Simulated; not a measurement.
## Single-point calculation, with input and output: Mo2N

Mo2N (I4₁/amd, 6 atoms in the cell), computed with DFT, LDA, PAW with the program's default frozen-core files, scalar-relativistic, no spin polarisation.

The structure derives from an entry of the Crystallography Open Database. It belongs to a series of runs on one base structure; here: holes in N by PAW files. Figures and captions count atoms from 1; the log counts them from 0 in places.

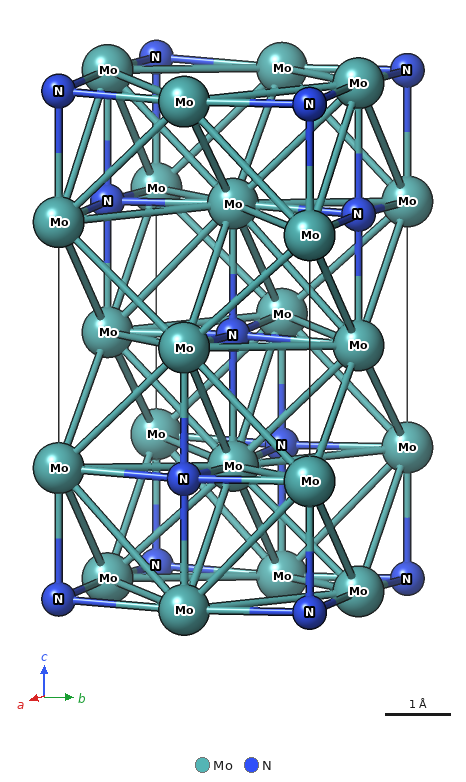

Fig. 1: The input geometry (ball-and-stick view of the cell 2 times as large as that of the calculation, set on its symmetry axes, seen slightly off an axis). Near neighbours in the crystal (not all of them lie inside the picture): Mo has 12 Mo at 2.81 to 2.99 Å and 3 N at 2.06 to 2.10 Å; N has 6 Mo at 2.06 to 2.10 Å.

## Input file
```yaml
crystal:
  lattice:
    - [-2.1, 2.1, 4.0]
    - [2.1, -2.1, 4.0]
    - [2.1, 2.1, -4.0]
  atoms:
    - { symbol: Mo, position: [0.258, 0.258, 0.0] }
    - { symbol: Mo, position: [0.008, 0.508, 0.5] }
    - { symbol: Mo, position: [0.492, 0.992, 0.5] }
    - { symbol: Mo, position: [0.742, 0.742, 0.0] }
    - { symbol: "N", position: [0.0, 0.0, 0.0] }
    - { symbol: "N", position: [0.75, 0.25, 0.5] }
kpoints:
  mp_grid: { grid: [9, 9, 9] }
scf:
  occupations: { method: fermi_dirac, width: 0.0816 }
hamiltonian:
  xc: lda
  pseudopotentials: { kind: paw }
output:
  forces: true
  stress: true
  eigenvalues: true
  core_levels:
    shells: { "N": ["1s"] }
    counted_from: fermi_level
    add_spin: false
  write_density: true
  write_potential: true
  elf: true
  volumetric_format: npy
```

Hardware: 2 threads of Arm Neoverse N1, 98 GiB of memory available, shared host.

Launched with:
```bash
dft run input.yaml --threads 2 --pin off --max-ram 5120MiB --backend cpu --events-out ev --progress --plain --runs-dir out
```

## Log
```
Engine: dft, aarch64-unknown-linux-gnu
Pseudopotentials: kind: paw
Pseudopotential: Mo, paw, valence charge 14, recommended cutoff 420 eV (normal), Mo.paw
Pseudopotential: N, paw, valence charge 5, recommended cutoff 420 eV (normal), N.paw
Functional definition: SPW92
  exchange = slater_x
  correlation = pw_c
Crystal: 6 atoms, lattice volume = 70.560 Å³
Basis set: ecut = 420 eV, 1345 PW (Γ)
Bands: 40, of which v1, the nominal top of the filled ones, is band 33 counted from 1 (32 counted from 0)
Symmetry: 16 space group operations
Space group: I41/amd (ITA 141), of the structure as read, at distance tolerance 4.1e-5 Å
k-points: 75 of 729
Non-local potential: Mo, projectors of the file, l = 0: 3, l = 1: 2, l = 2: 2, l = 3: 1
Non-local potential: N, projectors of the file, l = 0: 2, l = 1: 2, l = 2: 1
PAW form: soft (Blöchl's): semilocal exchange-correlation on the pseudo side does not see the compensation charge
PAW frozen core: Mo, regenerated for the run's functional, and the local potential with it (the file was generated under x = pbe(κ = 0.804, μ = 0.2195149727645171), c = pbe(β = 0.06672455060314922))
PAW frozen core: N, regenerated for the run's functional, and the local potential with it (the file was generated under x = pbe(κ = 0.804, μ = 0.2195149727645171), c = pbe(β = 0.06672455060314922))
PAW one-centre angular grid: Mo, 590 points (default); XC on 64 Gauss nodes
PAW one-centre angular grid: N, 110 points (default); XC on 64 Gauss nodes
Initial density: superposition of atomic densities (neutral atoms: chi_scale 0, normalization atom), corrected by the library's trained network
Initial wavefunctions: pseudopotential atomic-orbital guess
Functional: x = slater, c = lda
SCF iter   1: F=—  HF=-20121.917695 eV  |F-HF|=—  |Δ(HF+E_count)|=         —  Δρ=1.03e-2  dr2=5.01e-2  ethr=1.77e-3  ⟨swp⟩=5.4  Hψ=10965  notcnv=0
preconditioner: auto → Kerker (q_TF=auto, 2.698 Å⁻¹)  [metal: Δε(μ)=0.006 eV  Ē_g=7.150 eV  σ=0.082 eV  W_gap=0.02  n_scr=22 (ndim 8)  ℏωp=25.8 eV  f_vac=0.000  D(μ)=4.06/eV (n_scr^D=36)]
SCF iter   2: F=—  HF=-20121.910309 eV  |F-HF|=—  |Δ(HF+E_count)|=   7.39e-3  Δρ=4.88e-3  dr2=8.62e-3  ethr=7.59e-5  ⟨swp⟩=1.1  Hψ=3605  notcnv=0
SCF iter   3: F=—  HF=-20121.909048 eV  |F-HF|=—  |Δ(HF+E_count)|=   1.26e-3  Δρ=9.56e-4  dr2=2.92e-4  ethr=1.31e-5  ⟨swp⟩=2.0  Hψ=3785  notcnv=0
SCF iter   4: F=—  HF=-20121.909005 eV  |F-HF|=—  |Δ(HF+E_count)|=   4.25e-5  Δρ=1.26e-4  dr2=6.76e-6  ethr=4.43e-7  ⟨swp⟩=2.1  Hψ=3649  notcnv=0
SCF iter   5: F=—  HF=-20121.909004 eV  |F-HF|=—  |Δ(HF+E_count)|=   6.21e-7  Δρ=2.32e-5  dr2=3.28e-7  ethr=1.02e-8  ⟨swp⟩=2.2  Hψ=4256  notcnv=0
SCF iter   6: F=-20121.909004 eV  HF=-20121.909004 eV  |F-HF|=6.22e-9  |Δ(HF+E_count)|=   4.64e-8  Δρ=4.18e-6  dr2=1.36e-8  ethr=1.52e-10  ⟨swp⟩=8.9  Hψ=18999  notcnv=0
SCF 1 converged in 6 iterations: F = -20121.909004 eV  dr2 = 1.36e-8
  greatest PAW one-centre occupation: 0.999 electrons in one spin orbital (limit 2), on the Mo atom at site 3 (counted from 0), in its partial waves of l = 0
```

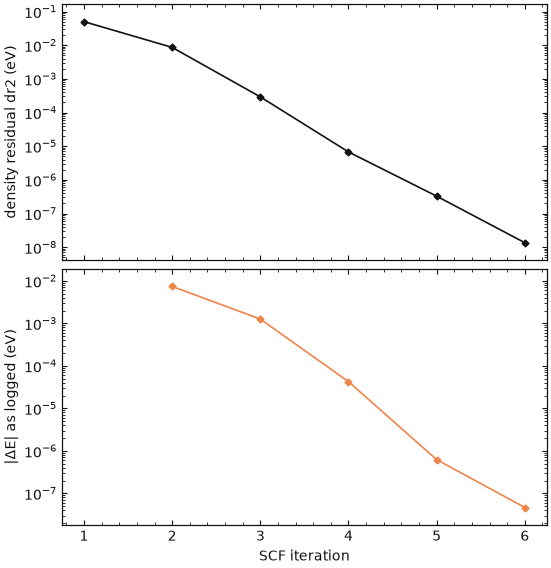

Fig. 2: Convergence of the self-consistent field: density residual dr2 and size of the energy change against the SCF iteration. The residual falls at every step.

```
── core hole 1/1: 1s of N 4 ──
── 1s of N 4: 394.185 eV over the cell without the hole, in 8 iterations ──
SCF converged after 6 iterations
Free energy (F): -20121.909004 eV
Harris-Foulkes:  -20121.909004 eV  (|F-HF|=6.22e-9)
Internal energy: -20121.821058 eV  (E = F + TS)
E sigma→0 (E₀):  -20121.865031 eV
Entropy (-TS):   -0.087947 eV (-14.658 meV/atom)
Fermi energy:    21.174221 eV
--- Per-component energies (eV) ---
  E_band       = -144.771140
  E_kinetic    = 2037.508076
  E_local      = -3382.624190  (includes V_loc(G=0)·N_el)
  E_nonlocal   = 684.072897
  E_hartree    = 1108.451445
  E_xc         = -852.027003
  E_vxc        = -1071.137961  (∫ρ·V_xc dr)
  E_paw        = -12593.788277  (= ΣΔE_a)
  E_vpaw       = -629.492259  (= ΣTr[D̂ρ^β])
  E_aug_tail   = 0.000417  (compensation charges beyond the density's cutoff)
  E_ewald      = -7125.465775
  E_core_change = 2.051353  (= ΣΔE_core)
  E_smearing   = -0.087947  (= −TS)
  E_closure    = -0.000000  (closes the sum)
  Σ components = -20121.909004   (vs F -20121.909004, Δ=0.00e0)
--- Forces (eV/Å), atoms counted from 1 ---
  atom   1  Mo     0.00000000     0.00000000     0.14853213
  atom   2  Mo     0.00000000     0.00000000     0.14853213
  atom   3  Mo     0.00000000     0.00000000    -0.14853213
  atom   4  Mo     0.00000000     0.00000000    -0.14853213
  atom   5  N     -0.00000000     0.00000000     0.00000000
  atom   6  N     -0.00000000     0.00000000     0.00000000
  max |Σ_I F_I| component: 5.55e-17 eV/Å
--- Stress (GPa, compression-positive) ---
       -4.257973       0.000000       0.000000
        0.000000      -4.257973       0.000000
        0.000000      -0.000000      -4.106522
  P = ⅓ Tr σ = -4.2075 GPa (-42.075 kbar)
--- Band table (eV; the first three rows and the last of 75) ---
  k-point 0: bands = ["-40.4166", "-40.2058", "-40.2009", "-40.1712", "-15.0566", "-14.8075", "-14.8075", "-14.7795", "-14.7795", "-14.5168", "-14.5035", "-14.3065", "-14.3065", "-14.0697", "-13.8783", "-13.8783", "3.6344", "4.1601", "14.1884", "15.1964", "15.1964", "15.3181", "15.6765", "15.6913", "15.6913", "15.8681", "16.6211", "18.9931", "18.9931", "19.5720", "20.3182", "20.3182", "20.5146", "20.5146", "20.8737", "21.4230", "22.9491", "23.3909", "23.7869", "23.8725"]
  k-point 1: bands = ["-40.4041", "-40.2109", "-40.2063", "-40.1733", "-15.0249", "-14.8913", "-14.8787", "-14.7619", "-14.7273", "-14.5061", "-14.4488", "-14.2817", "-14.2770", "-14.0943", "-13.9374", "-13.8799", "3.8141", "4.3105", "14.0284", "14.4958", "14.7865", "15.2690", "15.4201", "15.4770", "15.9265", "16.3366", "16.8640", "18.8703", "19.1174", "19.3673", "19.6878", "20.2143", "20.5237", "20.5575", "21.8522", "21.8776", "22.4255", "23.3225", "23.6248", "23.8090"]
  k-point 2: bands = ["-40.3697", "-40.2237", "-40.2200", "-40.1811", "-15.0477", "-15.0434", "-14.9328", "-14.6494", "-14.5992", "-14.5800", "-14.4012", "-14.2014", "-14.2005", "-14.1582", "-14.0499", "-13.8844", "4.2966", "4.7096", "13.5401", "13.5540", "14.0884", "14.4585", "14.6570", "15.0946", "16.5862", "16.9761", "17.7196", "18.5993", "19.0997", "19.2825", "19.4913", "19.7989", "20.8676", "21.2082", "21.3248", "22.4166", "22.5126", "22.7294", "23.4694", "23.7529"]
  k-point 74: bands = ["-40.2943", "-40.2939", "-40.2080", "-40.2007", "-15.0533", "-15.0510", "-14.6812", "-14.6303", "-14.5665", "-14.5138", "-14.4922", "-14.4596", "-14.1784", "-14.1451", "-13.9651", "-13.9606", "4.0326", "4.0413", "14.2227", "14.3949", "15.1778", "15.2603", "16.0768", "16.0904", "16.1354", "16.4012", "16.5501", "16.5524", "17.6083", "17.8589", "21.2124", "21.2135", "21.2671", "21.2705", "22.0174", "22.1267", "22.9648", "23.2660", "23.6308", "23.8042"]
--- Core levels from the Fermi level (as output.core_levels.counted_from types it; a hole's nearest image at 4.2 Å) ---
  the holes have no spin, as output.core_levels.add_spin types it
  atom         alike  shell      binding/eV   shift/eV difference/eV images/eV   SCF
  N 4              2     1s         394.185     +0.000       394.185         –     8
  the dataset of N with a 1s hole: scattering error 0.002 eV (0.002 eV in the local channel); free atom: scalar-relativistic, large and small components
```

## File v_z.tsv
```
# z_ang	v_es[eV]	v_tot[eV]
# format = dft-planar-average/11
# xc	lda
# density_cutoff_ev	1680
# datasets	Mo=:simpson_from_first_knot:soft:shift=-1654400	N=:simpson_from_first_knot:soft:shift=-528844
# lattice	-2.100000000	2.100000000	4.000000000
# lattice	2.100000000	-2.100000000	4.000000000
# lattice	2.100000000	2.100000000	-4.000000000
# sites	6
# site	42	0.000000000	0.000000000	2.064000000
# site	42	2.100000000	0.000000000	0.064000000
# site	42	2.100000000	0.000000000	3.936000000
# site	42	0.000000000	0.000000000	5.936000000
# site	7	0.000000000	0.000000000	0.000000000
# site	7	-0.000000000	2.100000000	2.000000000
0.000000	3.969999e0	-1.029499e1
0.138388	4.178280e0	-1.006002e1
0.276776	4.784232e0	-9.373759e0
0.415164	5.732141e0	-8.293183e0
0.553552	6.929645e0	-6.917904e0
0.691940	8.245979e0	-5.395574e0
0.830328	9.520949e0	-3.912687e0
0.968716	1.059137e1	-2.663522e0
1.107104	1.131644e1	-1.817729e0
1.245492	1.157656e1	-1.514992e0
1.383880	1.131644e1	-1.817729e0
1.522268	1.059137e1	-2.663522e0
1.660656	9.520949e0	-3.912687e0
1.799044	8.245979e0	-5.395574e0
1.937432	6.929645e0	-6.917904e0
2.075820	5.732141e0	-8.293183e0
2.214208	4.784232e0	-9.373759e0
2.352596	4.178280e0	-1.006002e1
2.490984	3.969999e0	-1.029499e1
2.629372	4.178280e0	-1.006002e1
2.767760	4.784232e0	-9.373759e0
2.906148	5.732141e0	-8.293183e0
3.044536	6.929645e0	-6.917904e0
3.182924	8.245979e0	-5.395574e0
3.321312	9.520949e0	-3.912687e0
3.459700	1.059137e1	-2.663522e0
3.598088	1.131644e1	-1.817729e0
3.736476	1.157656e1	-1.514992e0
3.874864	1.131644e1	-1.817729e0
4.013252	1.059137e1	-2.663522e0
4.151640	9.520949e0	-3.912687e0
4.290028	8.245979e0	-5.395574e0
4.428416	6.929645e0	-6.917904e0
4.566804	5.732141e0	-8.293183e0
4.705192	4.784232e0	-9.373759e0
4.843579	4.178280e0	-1.006002e1
```

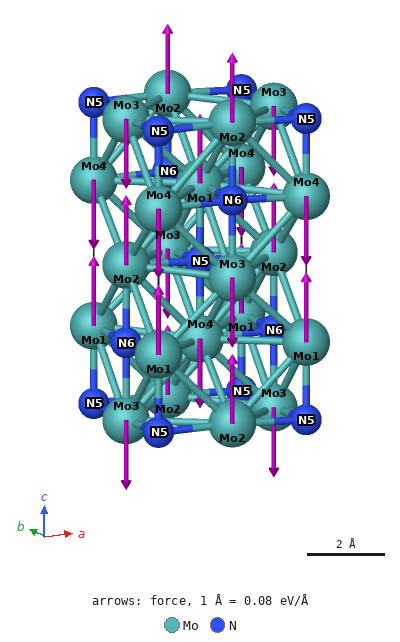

Fig. 3: Forces on the atoms as pink arrows (ball-and-stick view of the cell 2 times as large as that of the calculation, set on its symmetry axes, seen slightly off an axis; atoms are numbered from 1 in the order of the input). The largest act on all 4 Mo atoms (0.15 eV/Å). The geometry is not a stationary point of this energy.

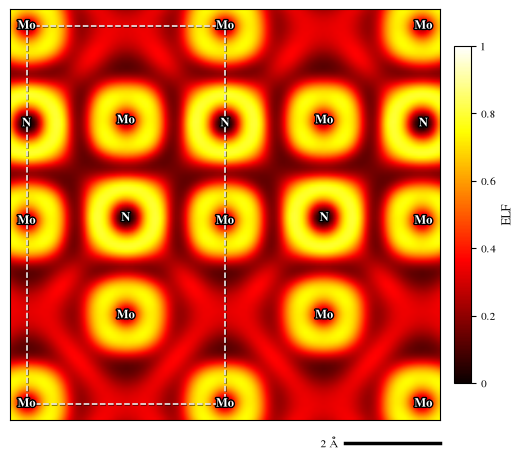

Fig. 4: Electron localisation function on the (010) plane of the conventional cell. The plane passes through Mo and N nuclei. Mo–N (2.06 Å): the ELF peaks at about 0.80 in the valence shell of N, 0.6 Å from its nucleus, and drops to about 0.20 between the two atoms; no shared pair; the contact is polar. Mo–Mo (2.81 Å): the ELF is about 0.35 at the midpoint; no shared electron pair. Mo–Mo (2.90 Å): the ELF is about 0.25 at the midpoint; no localised pair between them. Mo–Mo (2.99 Å): the ELF is about 0.15 at the midpoint (no localised pair between them). The strong features right at Mo lie inside the PAW spheres (semicore, d or f shells) and say nothing about bonding. In a PAW calculation such maps are meaningful between the atoms, not at the nuclei.

## Key numbers

| quantity | value |
| --- | --- |
| outcome | converged |
| space group (tolerance 0.01 Å) | I4₁/amd (141) |
| electrons treated | 66 |
| free energy | −20121.9090 eV |
| Fermi energy | 21.174 eV |
| pressure | −4.21 GPa |
| largest force (length of the vector) | 0.149 eV/Å |
| wall time | 40 s (CPU time 80 s) |
| peak memory | 0.45 GiB |
